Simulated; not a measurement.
**The cluster Li₃H₆−: single points with varied inputs**

Aim: run the cluster Li₃H₆− under a spread of inputs, and see what each costs and gives.

The runs use an electronic-structure code, Gaussian basis; the settings change from run to run.

1 further run of the same task is left out (set aside as unsound or not needed).

## (1) The relaxed structure

An earlier PBE-D4 in a triple-zeta def2 set relaxation fixed the geometry.

9 atoms, charge -1, spin multiplicity 1.

Atoms are counted from 1 here; the program's logs count them from 0.

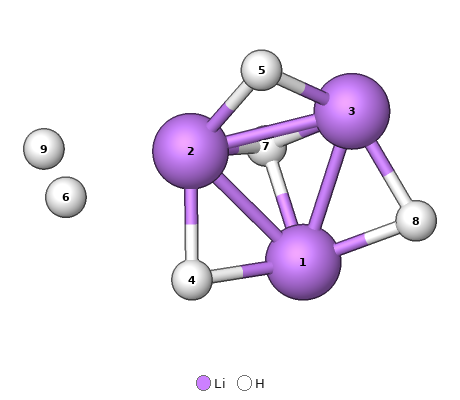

The geometry (lithium purple, hydrogen white); atoms are numbered from 1 in the order of the file.

Coordinates:

```xyz
9

Li   -0.4588   -1.2470   -1.0345
Li    0.4147    0.4198    0.4938
Li   -1.1256    1.0290   -1.2376
H     1.1052   -1.1885   -0.1013
H     0.1827    1.9860   -0.4137
H     1.2265   -0.5330    2.0153
H    -1.3327   -0.1610    0.2192
H    -1.0778   -0.3132   -2.4767
H     1.0659    0.0080    2.5355
```

## (2) HSE06/STO-3G

This run has charge 0, multiplicity 2, D4 dispersion.

in.yaml reads:

```yaml
crystal:
  periodic: [false, false, false]
  atoms:
    - {symbol: Li, position_ang: [-0.458754, -1.246968, -1.034517]}
    - {symbol: Li, position_ang: [0.414662, 0.419751, 0.493766]}
    - {symbol: Li, position_ang: [-1.125636, 1.028960, -1.237639]}
    - {symbol: H, position_ang: [1.105167, -1.188532, -0.101250]}
    - {symbol: H, position_ang: [0.182673, 1.985992, -0.413659]}
    - {symbol: H, position_ang: [1.226500, -0.533010, 2.015329]}
    - {symbol: H, position_ang: [-1.332709, -0.161045, 0.219164]}
    - {symbol: H, position_ang: [-1.077789, -0.313184, -2.476729]}
    - {symbol: H, position_ang: [1.065886, 0.008016, 2.535545]}
basis:
  gaussian: {orbitals: STO-3G}
magnetization: {spin_polarized: true, initial_magnetization: 1}
hamiltonian: {xc: {name: HSE06}, dispersion: d4}
scf: {omitted_lower_state_checks: [starts]}
output: {forces: true}
```

Started as:

```bash
$ dft run in.yaml --threads 4 --pin off --events-out ev --progress --plain --max-ram 3916MiB
```

Output, cut to the lines that bear on the results:

```text
Functional definition: HSE06
  name "HSE06"
  cite "Heyd, Scuseria & Ernzerhof, J. Chem. Phys. 118, 8207 (2003) doi:10.1063/1.1564060"
  cite "Krukau, Vydrov, Izmaylov & Scuseria, J. Chem. Phys. 125, 224106 (2006) doi:10.1063/1.2404663"
  cite "Heyd & Scuseria, J. Chem. Phys. 120, 7274 (2004) doi:10.1063/1.1668634"
  cite "Ernzerhof & Perdew, J. Chem. Phys. 109, 3313 (1998) doi:10.1063/1.476928"
  cite "Perdew, Burke & Ernzerhof, Phys. Rev. Lett. 77, 3865 (1996) doi:10.1103/PhysRevLett.77.3865"
  parent pbe
[...]
  # The whole range is PBE's own exchange, as in plane waves. The composition of these papers is wPBEh.
[...]
245 factors; integrals over basis functions are off by at most 1.2e-3 eV
57 factors; integrals over basis functions are off by at most 1.8e-5 eV
[...]
mean field -695.82148081 eV, -25.5709677750 hartree, gradient 3.4e-5 eV, S^2 0.761423; 0 other end points of the search recorded, 0 dependent functions left out
[...]
reference -695.82153571 eV, -25.5709697925 hartree; 8, 7 occupied and 13, 14 virtual orbitals, 245 factors
Total energy: -695.90210288 eV, -25.5739305814 hartree
Atom 0 at    -0.458754    -1.246968    -1.034517 Å, force     0.369882    -0.516625    -0.565290 eV/Å
Atom 1 at     0.414662     0.419751     0.493766 Å, force     0.772062     0.150983     0.131643 eV/Å
Atom 2 at    -1.125636     1.028960    -1.237639 Å, force     0.030395     0.539713    -0.654479 eV/Å
Atom 3 at     1.105167    -1.188532    -0.101250 Å, force    -0.913632     0.294743    -0.024451 eV/Å
Atom 4 at     0.182673     1.985992    -0.413659 Å, force    -0.528433    -0.666494     0.309232 eV/Å
Atom 5 at     1.226500    -0.533010     2.015329 Å, force    -0.118662     0.500498     0.658860 eV/Å
Atom 6 at    -1.332709    -0.161045     0.219164 Å, force     0.385352     0.060779    -0.325865 eV/Å
Atom 7 at    -1.077789    -0.313184    -2.476729 Å, force    -0.150067     0.028659     0.908052 eV/Å
Atom 8 at     1.065886     0.008016     2.535545 Å, force     0.153103    -0.392257    -0.437701 eV/Å
Dipole moment:    -0.156705    -0.116676     0.304896 e Å
Checks for a lower state left out: starts
```

Run time: 0.6 s. Hardware: 4 threads of Arm Neoverse V2, shared host.

Largest force 0.960 eV/Å, dipole 1.74 D, ⟨S²⟩ 0.761.

## (3) B2PLYP/def2-SVPD

Options: atoms shaken by 0.15 Å.

in.yaml reads:

```yaml
crystal:
  periodic: [false, false, false]
  atoms:
    - {symbol: Li, position_ang: [-0.749133, -1.034817, -1.021425]}
    - {symbol: Li, position_ang: [0.282634, 0.235796, 0.597456]}
    - {symbol: Li, position_ang: [-1.084876, 1.192174, -1.214143]}
    - {symbol: H, position_ang: [1.051494, -1.154717, 0.059849]}
    - {symbol: H, position_ang: [0.023468, 2.094931, -0.295228]}
    - {symbol: H, position_ang: [1.371402, -0.653516, 2.053011]}
    - {symbol: H, position_ang: [-1.325006, -0.194708, 0.365746]}
    - {symbol: H, position_ang: [-1.135411, -0.237443, -2.572825]}
    - {symbol: H, position_ang: [0.922021, 0.117959, 2.595875]}
basis:
  gaussian: {orbitals: def2-SVPD}
total_charge: -1
hamiltonian: {xc: {name: B2PLYP}}
output: {forces: true}
```

The command is unchanged.

Output, cut to the lines that bear on the results:

```text
Functional definition: B2PLYP
  name "B2PLYP"
  cite "Grimme, J. Chem. Phys. 124, 034108 (2006) doi:10.1063/1.2148954"
  cite "Becke, Phys. Rev. A 38, 3098 (1988) doi:10.1103/PhysRevA.38.3098"
  cite "Lee, Yang & Parr, Phys. Rev. B 37, 785 (1988) doi:10.1103/PhysRevB.37.785"
[...]
977 factors; integrals over basis functions are off by at most 8.0e-4 eV
[...]
mean field -706.80316846 eV, -25.9745373524 hartree, gradient 1.8e-6 eV, S^2 0.000000; 0 other end points of the search recorded, 0 dependent functions left out
reference -706.80334522 eV, -25.9745438483 hartree; 8, 8 occupied and 76, 76 virtual orbitals, 977 factors
second order -4.97023382 eV of doubles, -0.00000000 eV of singles
[...]
Total energy: -708.14530835 eV, -26.0238600837 hartree
Atom 0 at    -0.749133    -1.034817    -1.021425 Å, force     0.377070    -0.755107    -0.130159 eV/Å
Atom 1 at     0.282634     0.235796     0.597456 Å, force     0.332483     0.721999     0.492099 eV/Å
Atom 2 at    -1.084876     1.192174    -1.214143 Å, force    -0.227004    -0.042881    -0.160068 eV/Å
Atom 3 at     1.051494    -1.154717     0.059849 Å, force     0.006082    -0.305522    -0.271614 eV/Å
Atom 4 at     0.023468     2.094931    -0.295228 Å, force     0.225102    -0.124412     0.133180 eV/Å
Atom 5 at     1.371402    -0.653516     2.053011 Å, force    -1.912908     3.051506     1.741582 eV/Å
Atom 6 at    -1.325006    -0.194708     0.365746 Å, force    -0.510833     0.151042    -0.274701 eV/Å
Atom 7 at    -1.135411    -0.237443    -2.572825 Å, force    -0.070005     0.258652     0.369106 eV/Å
Atom 8 at     0.922021     0.117959     2.595875 Å, force     1.780013    -2.955277    -1.899424 eV/Å
Dipole moment:    -0.266246    -0.181758     0.493233 e Å
```

Run time: 1.6 s. Hardware: 4 threads of Arm Neoverse V2, shared host.

Largest force 4.001 eV/Å.

## (4) RPA/6-31++G**

Set apart from the defaults: atoms shaken by 0.15 Å, relativity set to none.

in.yaml reads:

```yaml
crystal:
  periodic: [false, false, false]
  atoms:
    - {symbol: Li, position_ang: [-0.610775, -1.256673, -1.080327]}
    - {symbol: Li, position_ang: [0.246807, 0.547193, 0.265717]}
    - {symbol: Li, position_ang: [-1.129015, 1.267787, -1.162907]}
    - {symbol: H, position_ang: [1.151455, -1.038714, -0.508425]}
    - {symbol: H, position_ang: [0.232532, 1.830157, -0.187518]}
    - {symbol: H, position_ang: [1.028120, -0.352443, 1.866341]}
    - {symbol: H, position_ang: [-1.199953, -0.251528, 0.318286]}
    - {symbol: H, position_ang: [-1.285484, -0.357348, -2.549011]}
    - {symbol: H, position_ang: [1.086031, 0.375324, 2.454034]}
basis:
  gaussian: {orbitals: "6-31++G**"}
total_charge: -1
hamiltonian: {xc: {name: PBE0}, pseudopotentials: {relativity: none}}
correlation: {method: rpa}
scf: {omitted_lower_state_checks: [starts]}
```

The command is unchanged.

Output:

```text
Functional definition: PBE0
  name "PBE0"
  cite "Adamo & Barone, J. Chem. Phys. 110, 6158 (1999) doi:10.1063/1.478522"
  cite "Perdew, Burke & Ernzerhof, Phys. Rev. Lett. 77, 3865 (1996) doi:10.1103/PhysRevLett.77.3865"
  parent pbe
  parameter a = 0.25
  parameter kappa = 0.804
  parameter beta = 0.06672455060314922
  exchange = (1 - a)*pbe_x(kappa = kappa, mu = beta*pi^2/3) + a*exact_x
  correlation = pbe_c(beta = beta)
these checks for a lower state are left out or cut short: starts
883 factors; integrals over basis functions are off by at most 6.4e-4 eV
mean field evaluation 1: about -706.0927 eV, gradient 1.8e1 eV
mean field evaluation 2: about -706.1296 eV, gradient 1.8e1 eV
mean field evaluation 4: about -707.9046 eV, gradient 1.2e0 eV
mean field evaluation 8: about -707.9124 eV, gradient 6.9e-3 eV
mean field -707.91243571 eV, -26.0153021720 hartree, gradient 5.2e-6 eV, S^2 0.000000; 0 other end points of the search recorded, 0 dependent functions left out
reference -699.71072824 eV, -25.7138949817 hartree; 8, 8 occupied and 85, 85 virtual orbitals, 883 factors
Total energy: -707.21578586 eV, -25.9897007622 hartree
Checks for a lower state left out: starts
```

Run time: 1.1 s. Hardware: 4 threads of Arm Neoverse V2, shared host.

## (5) r2SCAN50/6-31++G**

Set apart from the defaults: D3(BJ) with three-body dispersion.

in.yaml reads:

```yaml
crystal:
  periodic: [false, false, false]
  atoms:
    - {symbol: Li, position_ang: [-0.458754, -1.246968, -1.034517]}
    - {symbol: Li, position_ang: [0.414662, 0.419751, 0.493766]}
    - {symbol: Li, position_ang: [-1.125636, 1.028960, -1.237639]}
    - {symbol: H, position_ang: [1.105167, -1.188532, -0.101250]}
    - {symbol: H, position_ang: [0.182673, 1.985992, -0.413659]}
    - {symbol: H, position_ang: [1.226500, -0.533010, 2.015329]}
    - {symbol: H, position_ang: [-1.332709, -0.161045, 0.219164]}
    - {symbol: H, position_ang: [-1.077789, -0.313184, -2.476729]}
    - {symbol: H, position_ang: [1.065886, 0.008016, 2.535545]}
basis:
  gaussian: {orbitals: "6-31++G**"}
total_charge: -1
hamiltonian: {xc: {name: r2SCAN50}, dispersion: d3bjatm}
output: {forces: true}
```

Launched as before.

Output, cut to the lines that bear on the results:

```text
Functional definition: r2SCAN50
  name "r2SCAN50"
  cite "Bursch, Neugebauer, Ehlert & Grimme, J. Chem. Phys. 156, 134105 (2022) doi:10.1063/5.0086040"
  cite "Furness, Kaplan, Ning, Perdew & Sun, J. Phys. Chem. Lett. 11, 8208 (2020) doi:10.1021/acs.jpclett.0c02405"
  cite "Furness, Kaplan, Ning, Perdew & Sun, J. Phys. Chem. Lett. 11, 9248 (2020) doi:10.1021/acs.jpclett.0c03077"
  parent r2scan
[...]
813 factors; their error is unknown
[...]
mean field -710.44268971 eV, -26.1082872914 hartree, gradient 5.3e-5 eV, S^2 0.000000; 0 other end points of the search recorded, 0 dependent functions left out
[...]
reference -710.44272512 eV, -26.1082885927 hartree; 8, 8 occupied and 85, 85 virtual orbitals, 813 factors
Total energy: -710.49732359 eV, -26.1102950497 hartree
Atom 0 at    -0.458754    -1.246968    -1.034517 Å, force     0.006542    -0.093439    -0.020791 eV/Å
Atom 1 at     0.414662     0.419751     0.493766 Å, force     0.039118     0.031716    -0.004182 eV/Å
Atom 2 at    -1.125636     1.028960    -1.237639 Å, force    -0.069643     0.063666    -0.050835 eV/Å
Atom 3 at     1.105167    -1.188532    -0.101250 Å, force     0.111187    -0.062742    -0.001124 eV/Å
Atom 4 at     0.182673     1.985992    -0.413659 Å, force     0.054392     0.114605     0.018511 eV/Å
Atom 5 at     1.226500    -0.533010     2.015329 Å, force    -0.132292     0.453243     0.525088 eV/Å
Atom 6 at    -1.332709    -0.161045     0.219164 Å, force    -0.135794    -0.006966     0.089351 eV/Å
Atom 7 at    -1.077789    -0.313184    -2.476729 Å, force    -0.032389    -0.022471    -0.117655 eV/Å
Atom 8 at     1.065886     0.008016     2.535545 Å, force     0.158878    -0.477611    -0.438363 eV/Å
Dipole moment:    -0.149085    -0.156083     0.693358 e Å
```

Run time: 1.3 s. Hardware: 4 threads of Arm Neoverse V2, shared host.

Largest force 0.706 eV/Å.

## (6) All runs side by side

```tsv
level	charge	multiplicity	geometry	functions	energy (eV)	time
HSE06/STO-3G	0	2	relaxed	21	-695.902	0.6 s
B2PLYP/def2-SVPD	-1	1	shaken	84	-708.145	1.6 s
RPA/6-31++G**	-1	1	shaken	93	-707.216	1.1 s
r2SCAN50/6-31++G**	-1	1	relaxed	93	-710.497	1.3 s
```

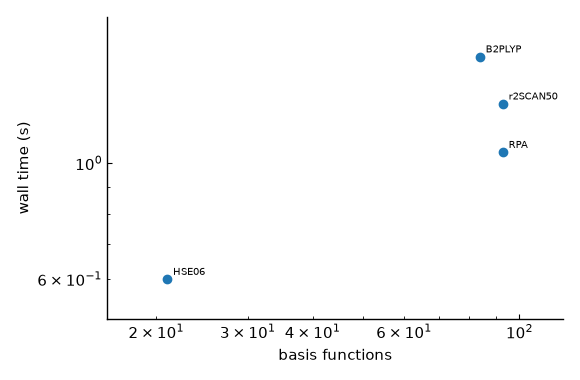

Wall time against the number of basis functions (shared host).

## (7) Summary of results

| quantity | value |
| --- | --- |
| runs | 4 |
| quickest | HSE06/STO-3G, 0.6 s |
| slowest | B2PLYP/def2-SVPD, 1.6 s |

The runs differ in state or geometry as well as level, so their energies can't be set against each other. B2PLYP/def2-SVPD took 3 times as long as HSE06/STO-3G. The jobs differ in tasks and options as well as level. At the PBE-D4/def2-TZVPD geometry and in the same state, runs without warnings or point charges leave forces up to 0.71 eV/Å (r2SCAN50/6-31++G**), against 4.0 eV/Å where the atoms were moved.
